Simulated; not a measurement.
# C3H4AlF: single points with varied inputs, part 2 of 2

Gaussian basis; the settings change from run to run.

**7. B2PLYP/6-31G**

This run has multiplicity 3, density fitting with cc-pVTZ-jkfit.

File in.yaml:

```yaml
crystal:
  periodic: [false, false, false]
  atoms:
    - {symbol: C, position_ang: [-1.314581, -0.873399, -1.104518]}
    - {symbol: Al, position_ang: [0.020586, -0.006524, -0.001502]}
    - {symbol: C, position_ang: [1.206201, 0.220630, 1.426931]}
    - {symbol: C, position_ang: [1.212020, 1.288381, 0.589153]}
    - {symbol: F, position_ang: [1.946044, 2.396177, 0.705628]}
    - {symbol: H, position_ang: [-1.228033, -1.960875, -1.046445]}
    - {symbol: H, position_ang: [-2.319408, -0.600062, -0.770472]}
    - {symbol: H, position_ang: [-1.218296, -0.574072, -2.150540]}
    - {symbol: H, position_ang: [1.783968, 0.063445, 2.334765]}
basis:
  gaussian: {orbitals: 6-31G, fitting: {mean_field: cc-pVTZ-jkfit}}
magnetization: {spin_polarized: true, initial_magnetization: 2}
hamiltonian: {xc: {name: B2PLYP}}
output: {forces: true}
```

Command:

```sh
dft run in.yaml --threads 2 --pin off --events-out ev --progress --plain --max-ram 4352MiB
```

Output, cut to the lines that bear on the results:

```text
Functional definition: B2PLYP
  name "B2PLYP"
  cite "Grimme, J. Chem. Phys. 124, 034108 (2006) doi:10.1063/1.2148954"
  cite "Becke, Phys. Rev. A 38, 3098 (1988) doi:10.1103/PhysRevA.38.3098"
  cite "Lee, Yang & Parr, Phys. Rev. B 37, 785 (1988) doi:10.1103/PhysRevB.37.785"
[...]
557 factors; integrals over basis functions are off by at most 4.3e-3 eV
[...]
mean field -12465.83953003 eV, -458.1111530791 hartree, gradient 3.1e-6 eV, S^2 2.018635; 8 other end points of the search recorded, 0 dependent functions left out
9 core orbitals not correlated: weight in the atoms' cores, before any rotation towards them, 1.000 or more for the frozen orbitals, at most 0.000 for the correlated occupied ones
reference -12465.83967157 eV, -458.1111582808 hartree; 14, 12 occupied and 34, 36 virtual orbitals, 557 factors
second order -12.91179554 eV of doubles, -0.00000000 eV of singles
[...]
Total energy: -12469.32585637 eV, -458.2392732090 hartree
Atom 0 at    -1.314581    -0.873399    -1.104518 Å, force    -0.169207    -0.138106    -0.128511 eV/Å
Atom 1 at     0.020586    -0.006524    -0.001502 Å, force    -1.366300    -0.300479    -1.649465 eV/Å
Atom 2 at     1.206201     0.220630     1.426931 Å, force     1.872680    -6.927359     8.039816 eV/Å
Atom 3 at     1.212020     1.288381     0.589153 Å, force    -1.343308     5.789920    -6.420323 eV/Å
Atom 4 at     1.946044     2.396177     0.705628 Å, force     1.352412     1.877049     0.350148 eV/Å
Atom 5 at    -1.228033    -1.960875    -1.046445 Å, force    -0.003290    -0.107449    -0.005365 eV/Å
Atom 6 at    -2.319408    -0.600062    -0.770472 Å, force    -0.127939     0.012580     0.016915 eV/Å
Atom 7 at    -1.218296    -0.574072    -2.150540 Å, force    -0.001301     0.024879    -0.097425 eV/Å
Atom 8 at     1.783968     0.063445     2.334765 Å, force    -0.213748    -0.231035    -0.105792 eV/Å
Dipole moment:    -0.446784    -0.457939    -0.234428 e Å
```

Wall time 14 s (2 threads of Arm Neoverse V2, shared host).

Largest force 10.777 eV/Å, dipole 3.27 D, ⟨S²⟩ 2.019.

**8. wB97/cc-pVTZ**

Set apart from the defaults: charge +1, multiplicity 2, restricted open-shell orbitals, density fitting with def2-universal-jkfit, relativity set to none.

in.yaml: that of step 7 with these lines changed.

```diff
@@ -13,5 +13,5 @@
 basis:
-  gaussian: {orbitals: 6-31G, fitting: {mean_field: cc-pVTZ-jkfit}}
-magnetization: {spin_polarized: true, initial_magnetization: 2}
-hamiltonian: {xc: {name: B2PLYP}}
-output: {forces: true}
+  gaussian: {orbitals: cc-pVTZ, fitting: {mean_field: def2-universal-jkfit}}
+total_charge: 1
+magnetization: {spin_polarized: false, initial_magnetization: 1}
+hamiltonian: {xc: {name: wB97}, pseudopotentials: {relativity: none}}
```

The command is unchanged.

Output, cut to the lines that bear on the results:

```text
Functional definition: wB97
  name "wB97"
  cite "Chai & Head-Gordon, J. Chem. Phys. 128, 084106 (2008) doi:10.1063/1.2834918"
  cite "Becke, J. Chem. Phys. 107, 8554 (1997) doi:10.1063/1.475007"
[...]
  # The coefficients of nought are those of the uniform gas.
[...]
      + integral(e_c_pw_opposite_spin*poly(b97_u_opposite, 1, cos1, cos2, cos3, cos4))
502 factors; integrals over basis functions are off by at most 9.6e-1 eV
502 factors; integrals over basis functions are off by at most 1.7e-4 eV
[...]
mean field -12479.75436620 eV, -458.6225138767 hartree, gradient 1.6e-5 eV, S^2 0.750000; 4 other end points of the search recorded, 0 dependent functions left out
reference -12479.75435625 eV, -458.6225135110 hartree; 22, 21 occupied and 188, 189 virtual orbitals, 502 factors
Total energy: -12479.75435625 eV, -458.6225135110 hartree
```

Wall time 28 s (2 threads of Arm Neoverse V2, shared host); peak memory 0.59 GiB.

**9. PBE0-DH/def2-TZVPD**

Options: charge -1, multiplicity 2, atoms shaken by 0.08 Å, a point charge of -1.00 e beside it, relativity set to scalar.

File in.yaml:

```yaml
crystal:
  periodic: [false, false, false]
  atoms:
    - {symbol: C, position_ang: [-1.193171, -0.823795, -1.206657]}
    - {symbol: Al, position_ang: [-0.042849, -0.023083, 0.051609]}
    - {symbol: C, position_ang: [1.211895, 0.321365, 1.360292]}
    - {symbol: C, position_ang: [1.180222, 1.264211, 0.718818]}
    - {symbol: F, position_ang: [1.974257, 2.389186, 0.557529]}
    - {symbol: H, position_ang: [-1.351236, -2.010680, -1.048256]}
    - {symbol: H, position_ang: [-2.420250, -0.415040, -0.817214]}
    - {symbol: H, position_ang: [-1.229111, -0.445132, -2.173281]}
    - {symbol: H, position_ang: [1.800519, 0.128299, 2.258008]}
basis:
  gaussian: {orbitals: def2-TZVPD, point_charges: [{charge: -1.00, position_ang: [4.967, -0.127, 0.537]}]}
total_charge: -1
magnetization: {spin_polarized: true, initial_magnetization: 1}
hamiltonian: {xc: {name: PBE0-DH}, pseudopotentials: {relativity: scalar}}
output: {forces: true}
```

Launched as before.

Output, cut to the lines that bear on the results:

```text
Functional definition: PBE0-DH
  name "PBE0-DH"
  cite "Brémond & Adamo, J. Chem. Phys. 135, 024106 (2011) doi:10.1063/1.3604569"
  cite "Perdew, Burke & Ernzerhof, Phys. Rev. Lett. 77, 3865 (1996) doi:10.1103/PhysRevLett.77.3865"
[...]
1525 factors; integrals over basis functions are off by at most 1.2e-3 eV
[...]
a density is far from that of the atoms, so the factors are made again for it
1594 factors; integrals over basis functions are off by at most 1.2e-3 eV
[...]
mean field -12485.69569571 eV, -458.8408537087 hartree, gradient 4.7e-6 eV, S^2 0.751417; 1 other end points of the search recorded, 0 dependent functions left out
9 core orbitals not correlated: weight in the atoms' cores, before any rotation towards them, 1.000 or more for the frozen orbitals, at most 0.000 for the correlated occupied ones
[...]
Total energy: -12489.10815388 eV, -458.9662592336 hartree
Relativity: scalar
Atom 0 at    -1.193171    -0.823795    -1.206657 Å, force    -4.865799    -2.402798     3.051990 eV/Å
Atom 1 at    -0.042849    -0.023083     0.051609 Å, force    -0.169073     1.110864     0.369367 eV/Å
Atom 2 at     1.211895     0.321365     1.360292 Å, force     1.685955   -14.431615    12.635265 eV/Å
Atom 3 at     1.180222     1.264211     0.718818 Å, force    -1.255074    14.890780   -13.132108 eV/Å
Atom 4 at     1.974257     2.389186     0.557529 Å, force    -0.393721    -0.457234     0.995281 eV/Å
Atom 5 at    -1.351236    -2.010680    -1.048256 Å, force     0.559644     2.674569    -0.819855 eV/Å
Atom 6 at    -2.420250    -0.415040    -0.817214 Å, force     3.569048    -1.035388    -0.684458 eV/Å
Atom 7 at    -1.229111    -0.445132    -2.173281 Å, force     0.385806     0.228985    -2.204903 eV/Å
Atom 8 at     1.800519     0.128299     2.258008 Å, force     0.219426    -0.474635    -0.246262 eV/Å
Dipole moment:     1.564766     0.354868     0.244230 e Å
```

It took 76 s on 2 threads of Arm Neoverse V2, shared host; peak memory 1.2 GiB.

Largest force 19.894 eV/Å, ⟨S²⟩ 0.751.

**10. r2SCAN/6-31G***

Options: charge -1, multiplicity 2, atoms shaken by 0.15 Å, a grid of angular degree 47, D3(BJ) dispersion.

File in.yaml:

```yaml
crystal:
  periodic: [false, false, false]
  atoms:
    - {symbol: C, position_ang: [-1.265738, -0.907024, -1.224220]}
    - {symbol: Al, position_ang: [0.233552, -0.010330, -0.071869]}
    - {symbol: C, position_ang: [1.533945, 0.216637, 1.230263]}
    - {symbol: C, position_ang: [1.167172, 1.254192, 0.558356]}
    - {symbol: F, position_ang: [2.070963, 2.438794, 0.672811]}
    - {symbol: H, position_ang: [-1.326115, -1.903549, -0.856748]}
    - {symbol: H, position_ang: [-2.353858, -0.505405, -0.796826]}
    - {symbol: H, position_ang: [-1.148681, -0.655064, -2.093500]}
    - {symbol: H, position_ang: [2.019653, 0.177227, 2.303007]}
basis:
  gaussian: {orbitals: "6-31G*", final_grid: {core_spheres: 20, valence_spheres: 16, degree: 47}}
total_charge: -1
magnetization: {spin_polarized: true, initial_magnetization: 1}
hamiltonian: {xc: {name: r2SCAN}, dispersion: d3bj}
output: {forces: true}
```

Launched as before.

Output, cut to the lines that bear on the results:

```text
Warning: the engine holds no damping parameters fitted to this dispersion correction and functional, so the run takes those fitted to r2scan beside the three-body term, which d3bj leaves out (hamiltonian.dispersion, under Limitations)
Functional definition: r2SCAN
  name "r2SCAN"
  cite "Furness, Kaplan, Ning, Perdew & Sun, J. Phys. Chem. Lett. 11, 8208 (2020) doi:10.1021/acs.jpclett.0c02405"
  cite "Furness, Kaplan, Ning, Perdew & Sun, J. Phys. Chem. Lett. 11, 9248 (2020) doi:10.1021/acs.jpclett.0c03077"
  parent r2scan
[...]
997 factors; their error is unknown
[...]
mean field -12480.10361463 eV, -458.6353485196 hartree, gradient 9.6e-6 eV, S^2 0.756414; 7 other end points of the search recorded, 0 dependent functions left out
[...]
reference -12480.10363146 eV, -458.6353491381 hartree; 23, 22 occupied and 64, 65 virtual orbitals, 997 factors
Total energy: -12480.14557303 eV, -458.6368904624 hartree
Atom 0 at    -1.265738    -0.907024    -1.224220 Å, force    -4.197073     0.380065    13.330756 eV/Å
Atom 1 at     0.233552    -0.010330    -0.071869 Å, force    -2.816972    -5.641777    -5.610772 eV/Å
Atom 2 at     1.533945     0.216637     1.230263 Å, force     0.535142    -2.248518     5.952260 eV/Å
Atom 3 at     1.167172     1.254192     0.558356 Å, force     4.642571     7.434877     1.000434 eV/Å
Atom 4 at     2.070963     2.438794     0.672811 Å, force    -1.583880    -0.360304    -0.190877 eV/Å
Atom 5 at    -1.326115    -1.903549    -0.856748 Å, force     0.497516    -1.288399    -0.557224 eV/Å
Atom 6 at    -2.353858    -0.505405    -0.796826 Å, force     1.675918    -0.541912    -1.358541 eV/Å
Atom 7 at    -1.148681    -0.655064    -2.093500 Å, force     1.396948     2.230946   -10.168310 eV/Å
Atom 8 at     2.019653     0.177227     2.303007 Å, force    -0.150170     0.035021    -2.397725 eV/Å
Dipole moment:    -0.348439     0.270887     0.508367 e Å
```

It took 22 s on 2 threads of Arm Neoverse V2, shared host; peak memory 0.27 GiB.

Largest force 13.981 eV/Å, ⟨S²⟩ 0.756.

**11. All runs side by side**

| level | charge | multiplicity | geometry | functions | energy (eV) | time |
| --- | --- | --- | --- | --- | --- | --- |
| wB97/x2c-TZVPPall | 0 | 1 | shaken | 222 | -12504.842 | 8.5 s |
| CAM-B3LYP/def2-SVP | 0 | 3 | shaken, point charge | 94 | -12474.379 | 14 s |
| PBE-QIDH/def2-mTZVPP | 1 | 2 | relaxed, point charge | 123 | -12465.433 | 15 s |
| r2SCANh/aug-cc-pVDZ | 1 | 2 | relaxed | 155 | -12475.309 | 27 s |
| B2PLYP/def2-TZVP | 0 | 1 | scaled | 185 | -12482.616 | 15 s |
| B2PLYP/6-31G | 0 | 3 | relaxed | 57 | -12469.326 | 14 s |
| wB97/cc-pVTZ | 1 | 2 | relaxed | 210 | -12479.754 | 28 s |
| PBE0-DH/def2-TZVPD | -1 | 2 | shaken, point charge | 230 | -12489.108 | 76 s |
| r2SCAN/6-31G* | -1 | 2 | shaken | 87 | -12480.146 | 22 s |

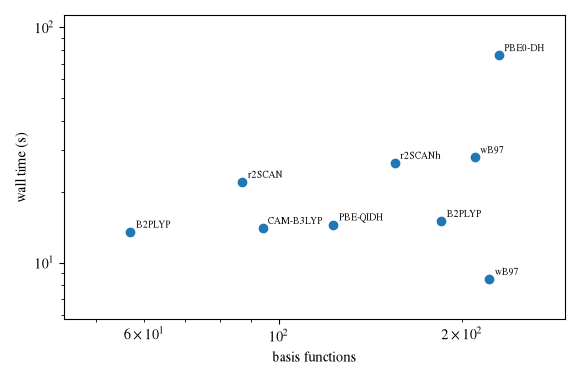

Wall time against the number of basis functions (shared host).

**12. Results**

The summary covers parts 1 to 2.

| quantity | value |
| --- | --- |
| runs | 9 |
| quickest | wB97/x2c-TZVPPall, 8.5 s |
| slowest | PBE0-DH/def2-TZVPD, 76 s |

In words: The runs differ in state or geometry as well as level, so their energies can't be set against each other. PBE0-DH/def2-TZVPD took 9 times as long as wB97/x2c-TZVPPall. The jobs differ in tasks and options as well as level.
